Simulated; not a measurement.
# Si_Ga (+1) in a 72-atom cell of GaN (P6_3mc), part 2 of 2

One charge state (+1) of a substitutional impurity in GaN (P6_3mc), run in a cell of 72 host atoms with 1 Ga taken out and 1 Si put in.

Plane-wave PAW DFT, r2SCAN; relaxation and single points of a defect supercell at fixed charge in a uniform background.

So far: The starting structure; Geometry, r2SCAN.

## 2. Geometry, r2SCAN (continued)

Level of this step: plane-wave PAW DFT, r2SCAN; relaxation of all atoms of a defect supercell at fixed charge in a uniform background; PAW set soft_1.

Step by step:

```
step  energy less that of the first step (eV)  largest force component (eV/Å)
   1                                   0.0000                          3.2624
   2                                  -2.1922                          2.0599
   3                                  -2.9840                          0.1811
   4                                  -2.9927                          0.0935
   5                                  -2.9958                          0.0120
   6                                  -2.9958                          0.0120
```

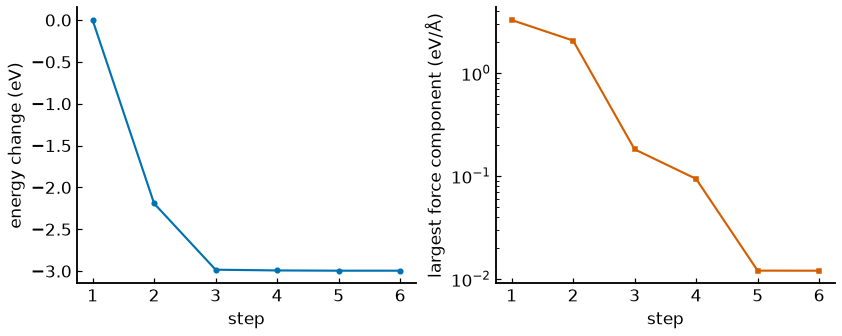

Energy and largest force along the relaxation.

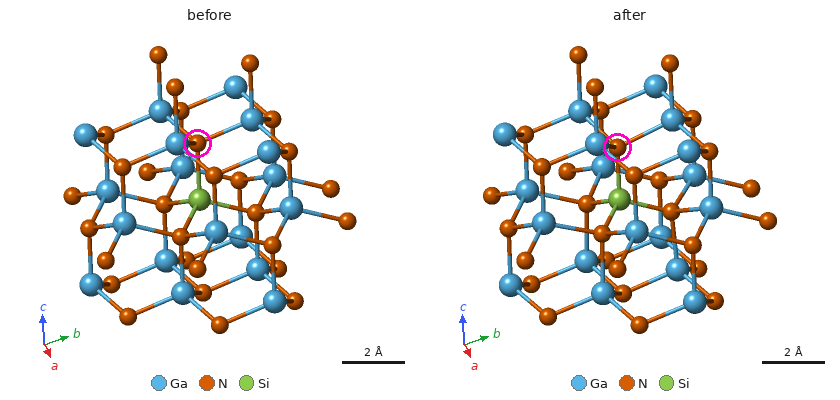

Before and after: the atoms that start within 5 Å of the centre. N40, which moves most, is ringed if it is among them.

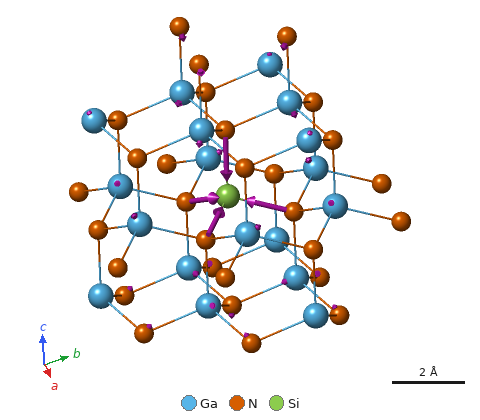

Displacements in the relaxation from the typed sites near the centre, exaggerated, the mean shift taken out; the longest in the cell stands for 0.16 Å.

The atoms that moved most (Å, from the sites as typed, ahead of the random displacement, the mean shift of all atoms taken out):

```
atom      dx      dy      dz  length
 N40   0.003  -0.001  -0.162   0.162
 N11   0.127   0.079   0.051   0.158
 N43  -0.005  -0.149   0.051   0.158
 N35  -0.129   0.074   0.052   0.157
 N39  -0.010   0.006  -0.026   0.028
 N47  -0.002  -0.008  -0.027   0.028
 N15   0.006   0.006  -0.027   0.028
Ga37   0.011  -0.007  -0.022   0.025
```

The largest force component ends at 0.0120 eV/Å, within the tolerance of 0.02 eV/Å. The energy fell by 3.00 eV, counted from the randomly displaced start.

Neighbours of Si34 at the end:

```
atom  distance (Å)
 N43         1.788
 N11         1.789
 N35         1.789
 N40         1.790
Ga45         3.162
Ga13         3.162
Ga37         3.166
Ga41         3.170
 Ga9         3.171
Ga33         3.174
Ga58         3.179
Ga26         3.180
 Ga2         3.182
Ga66         3.183
Ga42         3.184
Ga10         3.184
```

## 3. Single point

The relaxed structure is kept and the sampling changed to a 2×2×2 shifted mesh. This run also reports how far each state near the gap is spread.

The sampling is now a 2×2×2 shifted mesh.

qp1.point/input.yaml reads:

```yaml
crystal:
  checkpoint: "../qp1.relax.run"
  host: checkpoint
total_charge: 1
basis:
  ecutwfc: 500
  xc_grid: 2
hamiltonian:
  xc: r2scan
  pseudopotentials: { kind: paw, paw: { folder: soft_1 } }
kpoints:
  mp_grid: { grid: [2, 2, 2], shift: [0.5, 0.5, 0.5] }
scf:
  occupations: { method: fermi_dirac, width: 0.01 }
  max_iter: 80
output:
  forces: true
  eigenvalues: true
  charged_corrections:
    epsilon: [5.83, 5.83, 6.02]
    static_epsilon: [10.1, 10.1, 11.19]
    defect_position: [0.444444, 0.555556, 0.499553]
  eigenstates: { localisation: true }
  populations: true
  band_densities: [{ bands: [v1, v1] }, { bands: [c1, c1] }]
  write_density: true
  write_potential: true
  volumetric_format: npy
checkpoint:
  read: "../qp1.relax.run"
  write: "../qp1.point.run"
  compress: false
  write_wavefunctions: false
  write_every: 100000
```

On the command line:

```
dft run input.yaml --threads 4 --pin off --max-ram 15073MiB --backend cpu --events-out ev --progress --plain --runs-dir out
```

Numbers of over 12 decimals in the logs are rounded to 6 here.

The log of the run:

```text
[...]
crystal.checkpoint: the structure is that of <dir>, a `relax` run, at its step 6: its result, under r2scan at a charge of 1 e; 72 atoms read, 0 with a starting moment; crystal.structure_sha256 for this input is
[...]
Crystal: 72 atoms, lattice volume = 818.845 Å³
Basis set: ecut = 500 eV, 20899 PW (Γ), exchange–correlation on 144×144×160 points (8 copies of the dense FFT grid, shifted against one another)
Bands: 391, of which v1, the nominal top of the filled ones, is band 319 counted from 1 (318 counted from 0)
Symmetry: 1 space group operations
[...]
k-points: 4 of 8 (time reversal used)
[...]
SCF iter   7: F=-147211.202755 eV  HF=-147211.202755 eV  |F-HF|=4.05e-8  |Δ(HF+E_count)|=   6.30e-8  Δρ=2.67e-6  dr2=5.25e-8  dr2_τ=7.20e-9  ethr=1.57e-11  ⟨swp⟩=7.5  Hψ=10900  notcnv=0
SCF 1 converged in 7 iterations: F = -147211.202755 eV  dr2 = 5.25e-8
[...]
SCF converged after 7 iterations
Free energy (F): -147211.202755 eV
[...]
Internal energy: -147211.202755 eV  (E = F + TS)
E sigma→0 (E₀):  -147211.202755 eV
Fermi energy:    10.945680 eV
[...]
--- Forces (eV/Å), atoms counted from 1 ---
  atom   1  Ga    -0.00987760     0.00705510     0.00343757
  atom   2  Ga     0.01525579     0.01995142    -0.00387792
  [... 8 atoms left out ...]
  atom  11  N      0.03332057    -0.05084782     0.02620115
  [... 1 atom left out ...]
  atom  13  Ga    -0.01119284     0.00416160     0.00462086
  [... 20 atoms left out ...]
  atom  34  Si    -0.01917247     0.00648483    -0.00290592
  atom  35  N     -0.03954554     0.02850742    -0.00020357
  [... 1 atom left out ...]
  atom  37  Ga    -0.01243444     0.00485488     0.00229714
  [... 2 atoms left out ...]
  atom  40  N     -0.00190554    -0.00399679    -0.05983168
  atom  41  Ga    -0.00657999     0.00135471    -0.00403769
  [... 1 atom left out ...]
  atom  43  N      0.06414860    -0.00102022     0.02651521
  [... 1 atom left out ...]
  atom  45  Ga    -0.00984750     0.01005537     0.00371682
  [... 12 atoms left out ...]
  atom  58  Ga     0.01231817    -0.00156963     0.00650953
  [... 14 atoms left out ...]
  max |Σ_I F_I| component: 4.81e-3 eV/Å
[...]
F Makov-Payne    = n/a  (the rows are of the electrons' constant alone; dft place-levels tells what screens the charge)
[...]
--- Band table (eV) ---
[...]
[... further k-points left out ...]
--- Löwdin populations: 72 sites ---
  site symbol       q [e]
     0     Ga     12.1398
     1     Ga     12.1412
  [... 8 atoms left out ...]
    10      N      5.8236
  [... 1 atom left out ...]
    12     Ga     12.1410
  [... 20 atoms left out ...]
    33     Si      2.6167
    34      N      5.8236
  [... 1 atom left out ...]
    36     Ga     12.1411
  [... 2 atoms left out ...]
    39      N      5.8287
    40     Ga     12.1440
  [... 1 atom left out ...]
    42      N      5.8237
  [... 1 atom left out ...]
    44     Ga     12.1409
  [... 12 atoms left out ...]
    57     Ga     12.1409
  [... 14 atoms left out ...]
  spilling = 0.001875 (of n_electrons = 638.000000)
--- Band densities, each state counted as filled ---
  window                                       electrons  max residual (eV)  cut levels
  bands: [v1, v1]                               2.000000             1.5e-9           0
  bands: [c1, c1]                               2.000000             1.3e-4           0
```

Wall time 2.6 min (4 threads of Arm Neoverse V2, shared host); peak memory 7.1 GiB; 10 min of CPU time.

Under r2SCAN at a 2×2×2 shifted mesh the largest force component on this structure is 0.06 eV/Å.

States next to the filling edge at the first k-point, on the run's own zero (eigenstates.tsv). The participation number counts the atoms that a state is spread over, of 72; bands count from 0.

```
spin  band  energy (eV)  occupation  participation  largest share on  share
both   313        8.707        2.00           40.0               N72   0.05
both   314        8.779        2.00           45.0               N31   0.04
both   315        8.793        2.00           40.8               N39   0.05
both   316        8.856        2.00           42.0               N44   0.04
both   317        9.046        2.00           44.4               N51   0.03
both   318        9.104        2.00           41.9               N55   0.04
both   319       13.224        0.00           68.8               N27   0.02
both   320       13.967        0.00           58.2              Ga10   0.03
both   321       14.036        0.00           60.8               N39   0.02
both   322       14.243        0.00           61.8              Ga42   0.04
both   323       14.277        0.00           64.0              Ga58   0.03
```

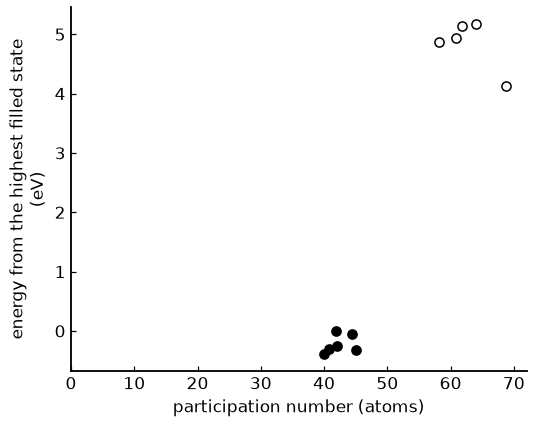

States next to the filling edge at the first k-point: energy against spread. Filled marks are occupied, open marks empty.

Under r2SCAN at the first k-point of a 2×2×2 shifted mesh, the highest filled state is spread over 42 of 72 atoms, and the lowest empty one, 4.12 eV above it, is spread over 69 of 72 atoms.

Valence electrons by atom (Löwdin), nearest atoms first, with the excess over far atoms of the same element, which can also hold differences between inequivalent host sites (the log counts sites from 0):

```
atom  distance from the centre (Å)  electrons  excess
Si34                          0.01      2.617       -
 N43                          1.78      5.824   0.013
 N35                          1.79      5.824   0.013
 N40                          1.79      5.829   0.018
 N11                          1.80      5.824   0.013
Ga45                          3.16     12.141   0.000
Ga37                          3.16     12.141   0.001
Ga13                          3.16     12.141   0.001
```

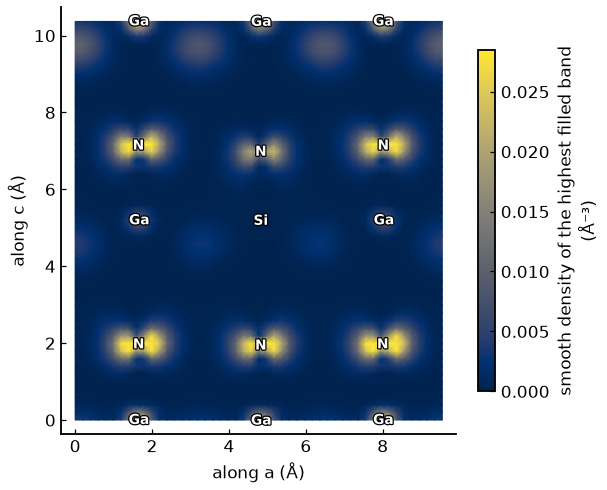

Smooth density of the highest filled band in the ac plane at fractional y = 0.556, through the centre, with atoms of Ga and N and Si within 0.45 Å of it.

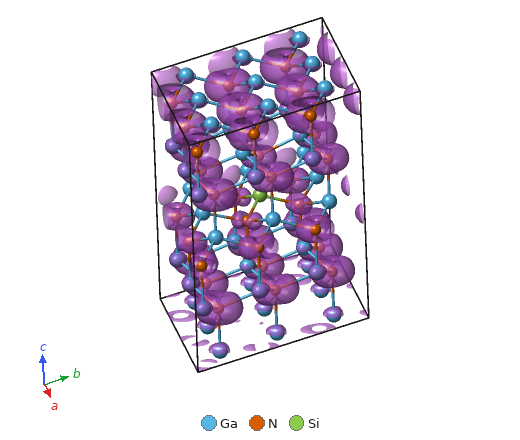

Surface of smooth density of the highest filled band = 0.0052 Å⁻³, which holds about 70 % of the integral of its size.

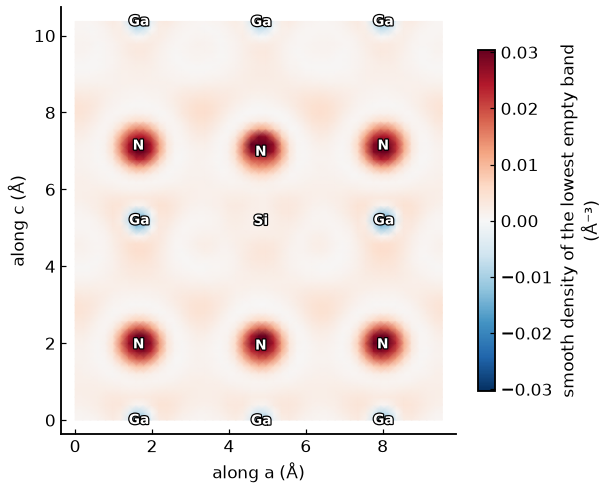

Smooth density of the lowest empty band in the ac plane at fractional y = 0.556, through the centre, with atoms of Ga and N and Si within 0.45 Å of it.

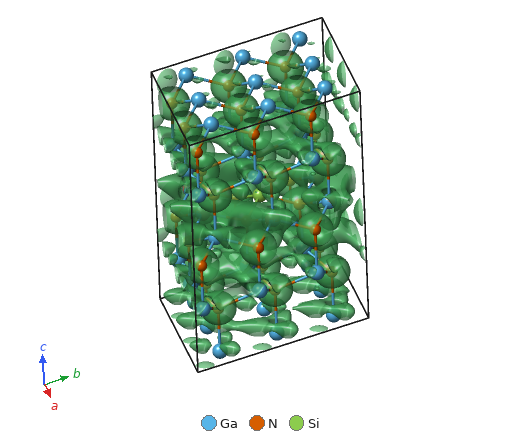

Surfaces of smooth density of the lowest empty band = ±0.0032 Å⁻³, which hold about 50 % of the integral of its size. The two colours are the two signs.

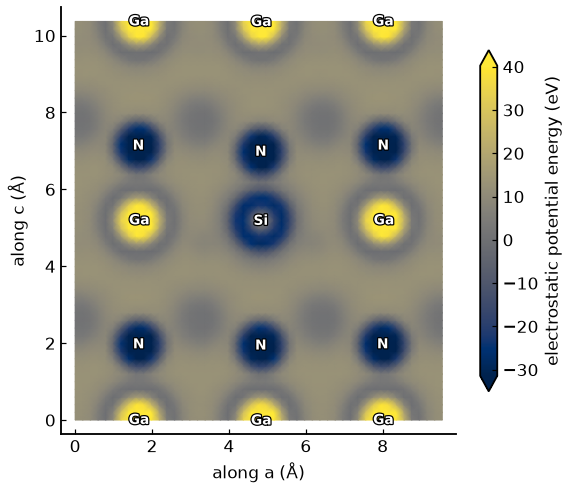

Electrostatic potential energy in the ac plane at fractional y = 0.556, through the centre, with atoms of Ga and N and Si within 0.45 Å of it. With pseudopotentials it is smooth inside the atoms' cores, unlike the true potential.

## 4. What came out

| Item | Value |
| --- | --- |
| charge | +1 |
| total moment | none, the run has no spin polarisation |
| energy gained in the first finished relaxation of this state as set up | 3.00 eV, from the randomly displaced start |
| largest displacement from the ideal sites | 0.16 Å |
| neighbours of Si34 | N 1.79, N 1.79, N 1.79, N 1.79, Ga 3.16, Ga 3.16, Ga 3.17, Ga 3.17, Ga 3.17, Ga 3.17, Ga 3.18, Ga 3.18, Ga 3.18, Ga 3.18 Å |
| move of Si34 off its site | 0.00 Å |
| highest filled state at the first k-point | spread over 42 of 72 atoms |
| lowest empty state at the first k-point | 4.12 eV above it, spread over 69 of 72 atoms |

In words: At charge +1 the cell relaxes by 3.00 eV from its start (a figure that depends in part on that start) in its first finished relaxation; after the last one (r2SCAN) atoms stand up to 0.16 Å from the ideal sites; at the first k-point the highest filled state is spread over 42 of 72 atoms and the lowest empty one lies 4.12 eV above it. The energy fell by 2.996 eV from the randomly displaced start; against the sites as typed, N40 ends farthest off, by 0.16 Å, once the mean shift is taken out. Keep in mind: r2SCAN makes the gap too small and tends to spread out bound carriers.

[Logs are printed without paths, hosts, clocks, repeated set-up lines and the standing remarks that a program may print on its own settings, such as how far it seeks lower states.]

[Hosts, paths, dates, database ids (printed as entryN), source tags and the programs' standing remarks are cut or masked in the printed files.]

[A defect's name tells the site on which it was built; relaxed atoms can leave that site.]

[For some hosts the program warned that the k-mesh of the response run may be too coarse for force constants and the static dielectric constant; such warnings are not shown here.]
